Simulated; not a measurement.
# Magnetic order in a calculation of EuPd₃B

EuPd₃B (space group Pm3̄m, No. 221). Collinear spins, r²SCAN+U. Arrows show the moments; their direction in space is only a way to draw them. Other atoms are drawn small. Thin lines mark a cell that repeats in the calculation.

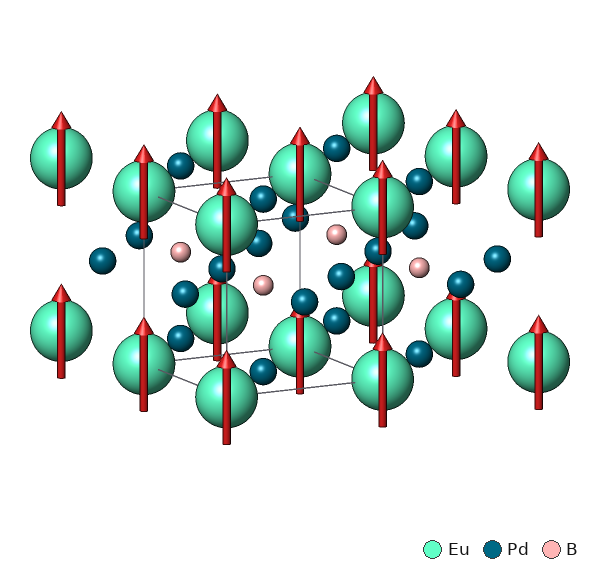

The Eu atoms carry 6.82 μB each, as the program attributes them to the atoms. The cell that ran holds one such atom, so the moments of all Eu atoms are parallel by construction. One run doesn't tell whether another order has a lower energy.

Cost of the run (SCF, r2SCAN+U, spin-polarised, EuBPd3, 5 atoms, k-mesh 8×8×8, cutoff 500 eV): 20 s of wall time on 4 threads of Arm Neoverse V2, shared host.
